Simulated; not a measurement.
# Single-point calculation of Ba₂LaTaO₆ (charge +1) (part 1 of 3)

System: Ba₂LaTaO₆ (defect cell, 20 atoms in the cell, total charge +1).
Method: DFT, RPBE, plane waves, PAW, Ueff = 7 eV on O p, spin-polarised.

The structure derives from a Materials Project entry. Figures and captions count atoms from 1; the log counts them from 0 in places.

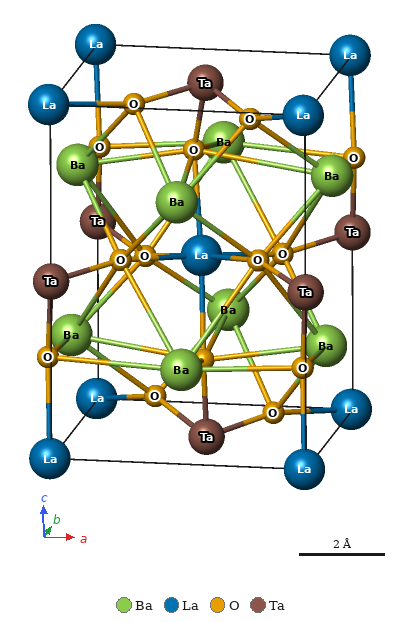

**Figure 1.** The structure as given in the input (ball-and-stick view of the cell of the calculation, seen slightly off an axis). An atom can appear more than once, as a periodic image.

### Summary

| quantity | value |
| --- | --- |
| outcome | converged |
| electrons treated | 159 |
| free energy | −63086.5707 eV |
| Fermi energy | 9.312 eV |
| gap on the k-point mesh | 3.63 eV |
| net moment of the cell | 1.00 μB |
| integrated absolute moment | 1.11 μB |
| largest force (length of the vector) | 0.096 eV/Å |
| hardware | 8 threads of Arm Neoverse N1, 24 GiB of memory available, shared host |
| wall time | 31 s (CPU time 3.8 min) |
| peak memory | 2 GiB |

### Remarks

Settings chosen away from the usual ones: scf.lower_state_search set to light (from off); hamiltonian.xc set to rpbe (from pbe); basis.ecutwfc removed. The cell is charged and computed with a neutralising background, so its energy and pressure depend on the cell and aren't those of a real crystal. Spin–orbit coupling is left out, which matters for Ta.

### Input file
```yaml
crystal:
  lattice:
    - [0.0, -6.1392771604, 0.0]
    - [-3.5489837262, 0.0, 5.0725894758]
    - [-7.018868629, 0.0, -5.1033073917]
  atoms:
    - { symbol: Ba, position: [0.511551918, 0.9994716846, 0.2662391566] }
    - { symbol: Ba, position: [0.0150767243, 0.4922433128, 0.7464374274] }
    - { symbol: Ba, position: [0.494538854, 0.0083220765, 0.7375129293] }
    - { symbol: Ba, position: [-0.0131778977, 0.5033422771, 0.2631380116] }
    - { symbol: La, position: [0.4984662602, 0.5045839459, 0.5035597563] }
    - { symbol: La, position: [-0.0076004267, 0.0063115321, 0.998599285] }
    - { symbol: O, position: [0.2749689862, 0.722051044, 0.062553585], spin: 1.0 }
    - { symbol: O, position: [0.7724546861, 0.2294559728, 0.5442123368] }
    - { symbol: O, position: [0.2793744063, 0.2666564108, 0.9647215192] }
    - { symbol: O, position: [0.7665078162, 0.7777494687, 0.4695459987] }
    - { symbol: O, position: [0.7348510208, 0.2712233698, 0.9357546547] }
    - { symbol: O, position: [0.2278206751, 0.7776528668, 0.4472573216] }
    - { symbol: O, position: [0.7410501861, 0.7112301492, 0.0312629372] }
    - { symbol: O, position: [0.2328329752, 0.2260626129, 0.5295831266] }
    - { symbol: O, position: [0.5187457957, 0.4287929952, 0.2218118563] }
    - { symbol: O, position: [0.0216995132, 0.9279995017, 0.7237625065] }
    - { symbol: O, position: [0.4548474471, 0.5886756551, 0.7865354741] }
    - { symbol: O, position: [-0.0259393889, 0.0736862908, 0.2737297655] }
    - { symbol: Ta, position: [0.5209243492, 0.4795079764, -0.0037613002] }
    - { symbol: Ta, position: [0.0004597912, 0.0011581765, 0.5000112993] }
  host:
    lattice:
      - [5.2839261776, -3.0696385802, 0.015358958]
      - [5.2839261776, 3.0696385802, 0.015358958]
      - [-3.5489837262, 0.0, 5.0725894758]
    atoms:
      - { symbol: Ba, position: [0.2471269597, 0.2471269597, 0.7359110155] }
      - { symbol: Ba, position: [0.7528730403, 0.7528730403, 0.2640889845] }
      - { symbol: La, position: [0.0, 0.0, 0.0] }
      - { symbol: O, position: [0.2236869194, 0.6841598569, 0.6772424517] }
      - { symbol: O, position: [0.3158401431, 0.7763130806, 0.3227575483] }
      - { symbol: O, position: [0.7763130806, 0.3158401431, 0.3227575483] }
      - { symbol: O, position: [0.6841598569, 0.2236869194, 0.6772424517] }
      - { symbol: O, position: [0.2762461585, 0.2762461585, 0.1946681907] }
      - { symbol: O, position: [0.7237538415, 0.7237538415, 0.8053318093] }
      - { symbol: Ta, position: [0.5, 0.5, 0.5] }
total_charge: 1
basis:
  xc_grid: 2
kpoints:
  mp_grid: { grid: [2, 2, 2], shift: [0.0, 0.0, 0.0] }
hamiltonian:
  xc: rpbe
  hubbard: { sites: [{ species: O, l: p, u_eff: 7.0 }] }
scf:
  occupations: { method: gaussian, width: 0.02 }
  lower_state_search: light
output:
  forces: true
  eigenvalues: true
magnetization:
  spin_polarized: true
```

Launch command:
```bash
dft run input.yaml --threads 8 --pin off --max-ram 14336MiB --backend cpu --events-out ev --progress --plain --runs-dir out
```

### Output
```
Ba: projections on atomic orbitals take those of the free atom [Kr 4d10] 5s2 5p6 6s2, of charge +0.00 (hamiltonian.pseudopotentials.projection_atoms); the dataset's partial waves leave at most 9.7e-6 of an orbital's norm unspanned inside its sphere
La: projections on atomic orbitals take those of the free atom [Kr 4d10] 4f0 5s2 5p6 5d1 6s2, of charge +0.00 (hamiltonian.pseudopotentials.projection_atoms); the dataset's partial waves leave at most 1.9e-5 of an orbital's norm unspanned inside its sphere
O: projections on atomic orbitals take those of the free atom [He] 2s2 2p4, of charge +0.00 (hamiltonian.pseudopotentials.projection_atoms); the dataset's partial waves leave at most 1.9e-8 of an orbital's norm unspanned inside its sphere
Ta: projections on atomic orbitals take those of the free atom [Kr 4d10 4f14] 5s2 5p6 5d3 6s2, of charge +0.00 (hamiltonian.pseudopotentials.projection_atoms); the dataset's partial waves leave at most 6.0e-5 of an orbital's norm unspanned inside its sphere
Engine: dft, aarch64-unknown-linux-gnu
Pseudopotentials: kind: paw
Pseudopotential: Ba, paw, valence charge 10, recommended cutoff 420 eV (normal), Ba.paw
Pseudopotential: La, paw, valence charge 11, recommended cutoff 420 eV (normal), La.paw
Pseudopotential: O, paw, valence charge 6, recommended cutoff 420 eV (normal), O.paw
Pseudopotential: Ta, paw, valence charge 13, recommended cutoff 420 eV (normal), Ta.paw
Functional definition: RPBE
  parameter kappa = 0.804
  parameter beta = 0.06672455060314922
  exchange = rpbe_x(kappa = kappa, mu = beta*pi^2/3)
  correlation = pbe_c(beta = beta)
Crystal: 20 atoms, lattice volume = 329.774 Å³
Basis set: ecut = 420 eV, 6453 PW (Γ), exchange–correlation on 90×90×120 points (8 copies of the dense FFT grid, shifted against one another)
Bands: 100, of which v1, the nominal top of the filled ones, is band 80 counted from 1 (79 counted from 0)
Symmetry: 1 space group operations
Space group: P1 (ITA 1), of the structure as read, at distance tolerance 6.9e-5 Å
Magnetic group: BNS 1.1 (UNI 1), of the structure as read, at distance tolerance 6.9e-5 Å
k-points: 8
Non-local potential: Ba, projectors of the file, l = 0: 3, l = 1: 2, l = 2: 2, l = 3: 2
Non-local potential: La, projectors of the file, l = 0: 3, l = 1: 2, l = 2: 2, l = 3: 3
Non-local potential: O, projectors of the file, l = 0: 2, l = 1: 2, l = 2: 1
Non-local potential: Ta, projectors of the file, l = 0: 3, l = 1: 2, l = 2: 2, l = 3: 1
PAW form: soft (Blöchl's): semilocal exchange-correlation on the pseudo side does not see the compensation charge
PAW frozen core: Ba, regenerated for the run's functional, and the local potential with it (the file was generated under x = pbe(κ = 0.804, μ = 0.2195149727645171), c = pbe(β = 0.06672455060314922))
PAW frozen core: La, regenerated for the run's functional, and the local potential with it (the file was generated under x = pbe(κ = 0.804, μ = 0.2195149727645171), c = pbe(β = 0.06672455060314922))
PAW frozen core: O, regenerated for the run's functional, and the local potential with it (the file was generated under x = pbe(κ = 0.804, μ = 0.2195149727645171), c = pbe(β = 0.06672455060314922))
PAW frozen core: Ta, regenerated for the run's functional, and the local potential with it (the file was generated under x = pbe(κ = 0.804, μ = 0.2195149727645171), c = pbe(β = 0.06672455060314922))
PAW one-centre angular grid: Ba, 194 points (default); XC on 64 Gauss nodes
PAW one-centre angular grid: La, 590 points (default); XC on 64 Gauss nodes
PAW one-centre angular grid: O, 110 points (default); XC on 64 Gauss nodes
PAW one-centre angular grid: Ta, 590 points (default); XC on 64 Gauss nodes
Initial density: superposition of atomic densities (chi_scale 0.1, normalization cell, long waves kept (reshape's long-wave potential 0.10 eV rms))
Starting moments: Σ|m| = 1 μB on 1 of 20 sites
Initial wavefunctions: pseudopotential atomic-orbital guess
Functional: x = rpbe, c = pbe(β = 0.06672455060314922)
```
